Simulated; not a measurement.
**PH− (doublet): trial inputs and their diagnosis at distance P1–H2 = 3.854 Å**

3 inputs are run for PH− (doublet) as typed; the log has to tell whether the result can be used and what must change.

Program: an electronic-structure code, Gaussian basis. Level of theory: the settings change from run to run. These are calculated values, not measurements.

20 further runs of the same task are left out: 1 for a known fault of the program, 16 that didn't finish, 3 set aside as unsound or not needed.

## (1) The system

The geometry derives from a PBE0/def2-TZVPD stationary point (not a proven minimum). One bond is set to the value named and the two fragments are kept rigid.

2 atoms, charge -1, spin multiplicity 2.

Atoms are counted from 1 here; the program's logs count them from 0.

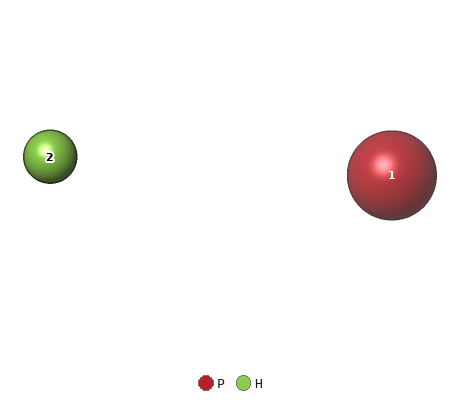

The structure; phosphorus red, hydrogen green; atoms are numbered from 1 in the order of the file.

Geometry (Å):

```tsv
atom	x (Å)	y (Å)	z (Å)
P1	0.0000	0.0000	0.0000
H2	0.0000	0.0000	3.8540
```

## (2) Attempt 1

in.yaml

```yaml
crystal:
  periodic: [false, false, false]
  atoms:
    - {symbol: P, position_ang: [0.000000, 0.000000, 0.000000]}
    - {symbol: H, position_ang: [0.000000, 0.000000, 3.854000]}
basis:
  gaussian: {orbitals: "6-31++G**"}
total_charge: -1
magnetization: {spin_polarized: false, initial_magnetization: 1}
hamiltonian: {xc: {name: PBE0}}
correlation: {method: ccsd_t, electrons: outside_noble_gas, diis_vectors: 12}
scf: {max_iter: 3}
```

Command:

```sh
> dft run in.yaml --threads 1 --pin off --events-out ev --progress --plain --max-ram 2393MiB
```

Log:

```text
Error: invalid value for `basis.gaussian`: such a run doesn't read scf.max_iter; remove what it names
```

Wall time 0.03 s (1 thread of Arm Neoverse V2, shared host).

**Diagnosis.** The run was refused. The input holds a key that the program doesn't read here. Fix: remove it or spell it as the reference does.

## (3) Attempt 2

in.yaml

```yaml
crystal:
  periodic: [false, false, false]
  atoms:
    - {symbol: P, position_ang: [0.000000, 0.000000, 0.000000]}
    - {symbol: H, position_ang: [0.000000, 0.000000, 3.854000]}
basis:
  gaussian: {orbitals: "6-31++G**"}
total_charge: -1
magnetization: {spin_polarized: false, initial_magnetization: 1}
correlation: {method: fic_mrcisd_q, electrons: outside_noble_gas, active_space: {window: {electrons: 1, orbitals: 6}, states: [{multiplicity: 2, weights: [1, 0.5, 0.5]}]}}
```

The command is unchanged.

Log:

```text
Functional definition: HF
  name "HF"
  cite "Fock, Z. Phys. 61, 126 (1930) doi:10.1007/BF01340294"
  parent pbe
  exchange = exact_x
  correlation = 0
406 factors; integrals over basis functions are off by at most 1.3e-7 eV
mean field evaluation 1: about -9278.7028 eV, gradient 1.9e1 eV
mean field evaluation 2: about -9278.7250 eV, gradient 1.9e1 eV
mean field evaluation 4: about -9281.2857 eV, gradient 8.0e0 eV
mean field evaluation 8: about -9281.9204 eV, gradient 7.9e-1 eV
mean field evaluation 16: about -9281.9290 eV, gradient 2.4e-6 eV
mean field evaluation 32: about -9281.1509 eV, gradient 9.6e-2 eV
mean field evaluation 64: about -9280.2393 eV, gradient 7.9e0 eV
mean field evaluation 96: about -9282.1002 eV, gradient 2.3e-6 eV
mean field evaluation 128: about -9281.5262 eV, gradient 5.3e-1 eV
mean field evaluation 160: about -9281.1310 eV, gradient 7.7e0 eV
mean field evaluation 192: about -9282.0999 eV, gradient 1.1e-1 eV
mean field evaluation 224: about -9282.0967 eV, gradient 1.0e0 eV
mean field evaluation 256: about -9281.9287 eV, gradient 9.6e-2 eV
mean field -9282.11300074 eV, -341.1113611351 hartree, gradient 8.7e-7 eV, S^2 0.750000; 16 other end points of the search recorded, 0 dependent functions left out
[... 1 line left out ...]
state -9281.85989234 eV, -341.1020595729 hartree
state -9281.41810092 eV, -341.0858240378 hartree
state -9276.13020443 eV, -340.8914974260 hartree
contracted CI cycle   1: correlation 0.00000000 eV, 0.0000000000 hartree, residual 1.19e1 eV
contracted CI cycle   2: correlation -2.88008691 eV, -0.1058412419 hartree, residual 2.74e0 eV
contracted CI cycle   3: correlation -3.17082567 eV, -0.1165256942 hartree, residual 1.76e0 eV
contracted CI cycle   4: correlation -3.29564802 eV, -0.1211128309 hartree, residual 1.00e0 eV
contracted CI cycle   5: correlation -3.35191639 eV, -0.1231806555 hartree, residual 6.64e-1 eV
contracted CI cycle   6: correlation -3.37276200 eV, -0.1239467175 hartree, residual 3.69e-1 eV
contracted CI cycle   7: correlation -3.37680390 eV, -0.1240952543 hartree, residual 1.15e-1 eV
contracted CI cycle   8: correlation -3.37711321 eV, -0.1241066215 hartree, residual 3.25e-2 eV
contracted CI cycle   9: correlation -3.37714748 eV, -0.1241078807 hartree, residual 1.46e-2 eV
contracted CI cycle  10: correlation -3.37715583 eV, -0.1241081875 hartree, residual 7.00e-3 eV
contracted CI cycle  11: correlation -3.37715823 eV, -0.1241082759 hartree, residual 4.85e-3 eV
contracted CI cycle  12: correlation -3.37715961 eV, -0.1241083265 hartree, residual 3.37e-3 eV
contracted CI cycle  13: correlation -3.37716007 eV, -0.1241083435 hartree, residual 1.83e-3 eV
contracted CI cycle  14: correlation -3.37716022 eV, -0.1241083491 hartree, residual 1.20e-3 eV
contracted CI cycle  15: correlation -3.37716027 eV, -0.1241083509 hartree, residual 5.68e-4 eV
contracted CI cycle  16: correlation -3.37716028 eV, -0.1241083513 hartree, residual 2.02e-4 eV
contracted CI cycle  17: correlation -3.37716029 eV, -0.1241083514 hartree, residual 8.54e-5 eV
state -9281.85989234 eV, -341.1020595729 hartree; corrected -9286.04157146 eV, -341.2557334459 hartree
contracted CI cycle   1: correlation 0.00000000 eV, 0.0000000000 hartree, residual 1.19e1 eV
contracted CI cycle   2: correlation -2.81886323 eV, -0.1035913128 hartree, residual 2.43e0 eV
contracted CI cycle   3: correlation -3.03222145 eV, -0.1114320830 hartree, residual 1.20e0 eV
contracted CI cycle   4: correlation -3.08942416 eV, -0.1135342437 hartree, residual 5.95e-1 eV
contracted CI cycle   5: correlation -3.11083030 eV, -0.1143209048 hartree, residual 4.94e-1 eV
contracted CI cycle   6: correlation -3.12457703 eV, -0.1148260880 hartree, residual 4.02e-1 eV
contracted CI cycle   7: correlation -3.13021757 eV, -0.1150333740 hartree, residual 2.06e-1 eV
contracted CI cycle   8: correlation -3.13257863 eV, -0.1151201412 hartree, residual 1.81e-1 eV
contracted CI cycle   9: correlation -3.13464307 eV, -0.1151960082 hartree, residual 1.34e-1 eV
[... 265 lines left out ...]
contracted CI cycle 254: correlation 4.60419905 eV, 0.1692011943 hartree, residual 1.49e1 eV
contracted CI cycle 255: correlation -4.80252245 eV, -0.1764894446 hartree, residual 5.65e-1 eV
contracted CI cycle 256: correlation 4.60419905 eV, 0.1692011943 hartree, residual 1.49e1 eV
contracted CI cycle 257: correlation -4.80252245 eV, -0.1764894446 hartree, residual 5.65e-1 eV
contracted CI cycle 258: correlation 4.60419905 eV, 0.1692011943 hartree, residual 1.49e1 eV
contracted CI cycle 259: correlation -4.80252245 eV, -0.1764894446 hartree, residual 5.65e-1 eV
contracted CI cycle 260: correlation 4.60419905 eV, 0.1692011943 hartree, residual 1.49e1 eV
contracted CI cycle 261: correlation -4.80252245 eV, -0.1764894446 hartree, residual 5.65e-1 eV
contracted CI cycle 262: correlation 4.60419905 eV, 0.1692011943 hartree, residual 1.49e1 eV
contracted CI cycle 263: correlation -4.80252245 eV, -0.1764894446 hartree, residual 5.65e-1 eV
contracted CI cycle 264: correlation 4.60419905 eV, 0.1692011943 hartree, residual 1.49e1 eV
contracted CI cycle 265: correlation -4.80252245 eV, -0.1764894446 hartree, residual 5.65e-1 eV
contracted CI cycle 266: correlation 4.60419905 eV, 0.1692011943 hartree, residual 1.49e1 eV
contracted CI cycle 267: correlation -4.80252245 eV, -0.1764894446 hartree, residual 5.65e-1 eV
contracted CI cycle 268: correlation 4.60419905 eV, 0.1692011943 hartree, residual 1.49e1 eV
contracted CI cycle 269: correlation -4.80252245 eV, -0.1764894446 hartree, residual 5.65e-1 eV
contracted CI cycle 270: correlation 4.60419905 eV, 0.1692011943 hartree, residual 1.49e1 eV
contracted CI cycle 271: correlation -4.80252245 eV, -0.1764894446 hartree, residual 5.65e-1 eV
contracted CI cycle 272: correlation 4.60419905 eV, 0.1692011943 hartree, residual 1.49e1 eV
contracted CI cycle 273: correlation -4.80252245 eV, -0.1764894446 hartree, residual 5.65e-1 eV
contracted CI cycle 274: correlation 4.60419905 eV, 0.1692011943 hartree, residual 1.49e1 eV
contracted CI cycle 275: correlation -4.80252245 eV, -0.1764894446 hartree, residual 5.65e-1 eV
contracted CI cycle 276: correlation 4.60419905 eV, 0.1692011943 hartree, residual 1.49e1 eV
contracted CI cycle 277: correlation -4.80252245 eV, -0.1764894446 hartree, residual 5.65e-1 eV
contracted CI cycle 278: correlation 4.60419905 eV, 0.1692011943 hartree, residual 1.49e1 eV
contracted CI cycle 279: correlation -4.80252245 eV, -0.1764894446 hartree, residual 5.65e-1 eV
contracted CI cycle 280: correlation 4.60419905 eV, 0.1692011943 hartree, residual 1.49e1 eV
contracted CI cycle 281: correlation -4.80252245 eV, -0.1764894446 hartree, residual 5.65e-1 eV
contracted CI cycle 282: correlation 4.60419905 eV, 0.1692011943 hartree, residual 1.49e1 eV
contracted CI cycle 283: correlation -4.80252245 eV, -0.1764894446 hartree, residual 5.65e-1 eV
contracted CI cycle 284: correlation 4.60419905 eV, 0.1692011943 hartree, residual 1.49e1 eV
contracted CI cycle 285: correlation -4.80252245 eV, -0.1764894446 hartree, residual 5.65e-1 eV
contracted CI cycle 286: correlation 4.60419905 eV, 0.1692011943 hartree, residual 1.49e1 eV
contracted CI cycle 287: correlation -4.80252245 eV, -0.1764894446 hartree, residual 5.65e-1 eV
contracted CI cycle 288: correlation 4.60419905 eV, 0.1692011943 hartree, residual 1.49e1 eV
contracted CI cycle 289: correlation -4.80252245 eV, -0.1764894446 hartree, residual 5.65e-1 eV
contracted CI cycle 290: correlation 4.60419905 eV, 0.1692011943 hartree, residual 1.49e1 eV
contracted CI cycle 291: correlation -4.80252245 eV, -0.1764894446 hartree, residual 5.65e-1 eV
contracted CI cycle 292: correlation 4.60419905 eV, 0.1692011943 hartree, residual 1.49e1 eV
contracted CI cycle 293: correlation -4.80252245 eV, -0.1764894446 hartree, residual 5.65e-1 eV
contracted CI cycle 294: correlation 4.60419905 eV, 0.1692011943 hartree, residual 1.49e1 eV
contracted CI cycle 295: correlation -4.80252245 eV, -0.1764894446 hartree, residual 5.65e-1 eV
contracted CI cycle 296: correlation 4.60419905 eV, 0.1692011943 hartree, residual 1.49e1 eV
contracted CI cycle 297: correlation -4.80252245 eV, -0.1764894446 hartree, residual 5.65e-1 eV
contracted CI cycle 298: correlation 4.60419905 eV, 0.1692011943 hartree, residual 1.49e1 eV
contracted CI cycle 299: correlation -4.80252245 eV, -0.1764894446 hartree, residual 5.65e-1 eV
contracted CI cycle 300: correlation 4.60419905 eV, 0.1692011943 hartree, residual 1.49e1 eV
state -9276.13020443 eV, -340.8914974260 hartree; corrected -9266.93910307 eV, -340.5537306810 hartree
WARN: 3 active orbitals are nearly empty or full. The corrections depend on them more than the energy does, and are more stable in an active space without them
WARN: the results are in doubt because the states' residual is 1.5e1 eV, above 1.3e-3 eV
Total energy: -9281.02080252 eV, -341.0712235908 hartree
In doubt: the states' residual is 1.5e1 eV, above 1.3e-3 eV
```

Run time: 7 s. Hardware: 1 thread of Arm Neoverse V2, shared host.

**Diagnosis.** The run did not converge.

## (4) Attempt 3

in.yaml

```yaml
crystal:
  periodic: [false, false, false]
  atoms:
    - {symbol: P, position_ang: [0.000000, 0.050000, 3.854000]}
    - {symbol: H, position_ang: [0.000000, 0.000000, 3.854000]}
basis:
  gaussian: {orbitals: 6-31G, fitting: {mean_field: def2-universal-jkfit}}
total_charge: -1
magnetization: {spin_polarized: true, initial_magnetization: 1}
correlation: {method: ccsdtq, electrons: outside_noble_gas, diis_vectors: 2}
```

Same command.

Log:

```text
Functional definition: HF
  name "HF"
  cite "Fock, Z. Phys. 61, 126 (1930) doi:10.1007/BF01340294"
  parent pbe
  exchange = exact_x
  correlation = 0
146 factors; integrals over basis functions are off by at most 4.7e-4 eV
mean field evaluation 1: about -6116.4495 eV, gradient 9.2e0 eV
mean field evaluation 2: about -6116.8400 eV, gradient 1.5e0 eV
mean field evaluation 4: about -6116.8536 eV, gradient 9.9e-4 eV
mean field evaluation 8: about -6116.8524 eV, gradient 2.6e-1 eV
mean field evaluation 16: about -6116.6378 eV, gradient 5.7e-7 eV
mean field evaluation 32: about -6116.8531 eV, gradient 1.1e-1 eV
mean field evaluation 64: about -6116.6363 eV, gradient 3.0e-1 eV
mean field -6116.85355651 eV, -224.7902220493 hartree, gradient 7.3e-7 eV, S^2 0.751327; 9 other end points of the search recorded, 0 dependent functions left out
determinant -6116.85355651 eV, -224.7902220493 hartree, with singles and doubles -6117.64692268 eV, -224.8193777183 hartree
determinant -6116.63780050 eV, -224.7822931623 hartree, with singles and doubles -6117.43377267 eV, -224.8115446001 hartree
determinant -6116.85355651 eV, -224.7902220493 hartree, with singles and doubles -6117.64694597 eV, -224.8193785744 hartree
determinant -6116.63780050 eV, -224.7822931623 hartree, with singles and doubles -6117.43379813 eV, -224.8115455357 hartree
5 core orbitals not correlated: weight in the atoms' cores, before any rotation towards them, 0.995 or more for the frozen orbitals, at most 0.003 for the correlated occupied ones
reference -6116.85355651 eV, -224.7902220493 hartree; 4, 3 occupied and 6, 7 virtual orbitals, 146 factors
second order -0.61924634 eV of doubles, -0.00000000 eV of singles
cycle   1  -0.73828475 eV  change   -1.2e-1 eV  update   3.3e-2
cycle   2  -0.80089113 eV  change   -6.3e-2 eV  update   1.2e-2
cycle   3  -0.80502603 eV  change   -4.1e-3 eV  update   3.4e-3
cycle   4  -0.80662959 eV  change   -1.6e-3 eV  update   1.5e-3
cycle   5  -0.80649861 eV  change    1.3e-4 eV  update   5.7e-4
cycle   6  -0.80664206 eV  change   -1.4e-4 eV  update   2.0e-4
cycle   7  -0.80666849 eV  change   -2.6e-5 eV  update   4.0e-5
cycle   8  -0.80667919 eV  change   -1.1e-5 eV  update   1.6e-5
cycle   9  -0.80667627 eV  change    2.9e-6 eV  update   7.4e-6
cycle  10  -0.80667338 eV  change    2.9e-6 eV  update   3.4e-6
cycle  11  -0.80667200 eV  change    1.4e-6 eV  update   1.7e-6
cycle  12  -0.80667252 eV  change   -5.2e-7 eV  update   6.4e-7
cycle  13  -0.80667280 eV  change   -2.8e-7 eV  update   2.0e-7
Total energy: -6117.66022930 eV, -224.8198667278 hartree
```

Run time: 6 s. Hardware: 1 thread of Arm Neoverse V2, shared host.

**Diagnosis.** The run converged, which proves nothing about the input. One atom lies on top of another. The shortest distance is 0.05 Å, against 3.85 Å in the geometry of step 1. Its energy belongs to another geometry. Fix: restore its position.

## (5) How the runs ended

```tsv
attempt	level	ended	cause	time
1	CCSD(T)/6-31++G**	refused	the input holds a key that the program doesn't read here	0.03 s
2	MRCISD+Q(1,6)/6-31++G**	not converged	see the log	7 s
3	CCSDTQ on UHF/6-31G	converged	one atom lies on top of another	6 s
```

1 refused, 1 not converged, 1 converged. The input that converges on a wrong geometry or spin is the dangerous one: no error points at it, so geometry and ⟨S²⟩ have to be checked.
